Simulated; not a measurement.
# Vibrational spectrum of crystalline MgTe

MgTe (space group F4̄3m, No. 216), with a = 6.412 Å. The phonons were computed with PBE+D3(BJ) by density-functional perturbation theory on 4 × 4 × 4 wavevectors (a plane-wave cutoff of 420 eV and 8 × 8 × 8 k-points), at the computed lattice constants. Acoustic and optical branches have colours of their own. The density of states is smoothed a little.

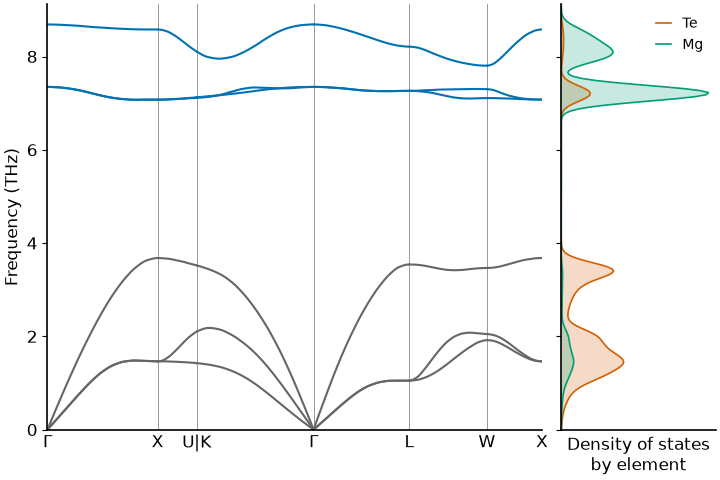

## Read from the plot

1. Which of the acoustic branches coincide along a line from Γ?
2. What is the highest frequency on the path, in THz and in meV?
3. How many atoms does the primitive cell hold, judging by the number of branches?
4. What do the slopes of the acoustic branches at Γ tell?

## Answers

1. Along Γ–X, for example, the two lowest branches coincide: they are the transverse acoustic pair, which reaches 1.46 THz at X.
2. 8.69 THz, which is 35.9 meV.
3. Two: there are 6 branches, three for each atom.
4. The slopes of the acoustic branches next to Γ give speeds of sound towards X of 1.7 km/s for the two transverse waves and 3.6 km/s for the longitudinal one.

Te has most of the kinetic energy under the gap (about 85 %), Mg over it (about 85 %). The LO–TO splitting is included. It puts the highest mode at Γ, approached from X, at 8.69 THz; without it all modes there would lie at 7.35 THz or below.

This is not the usual form of MgTe, which has the space group P6₃mc.

The run (DFPT phonons, PBE+D3(BJ), MgTe, 2 atoms, k-mesh 8×8×8, cutoff 420 eV, q-mesh 4×4×4) took 93 s on 4 threads of Arm Neoverse V2, shared host.
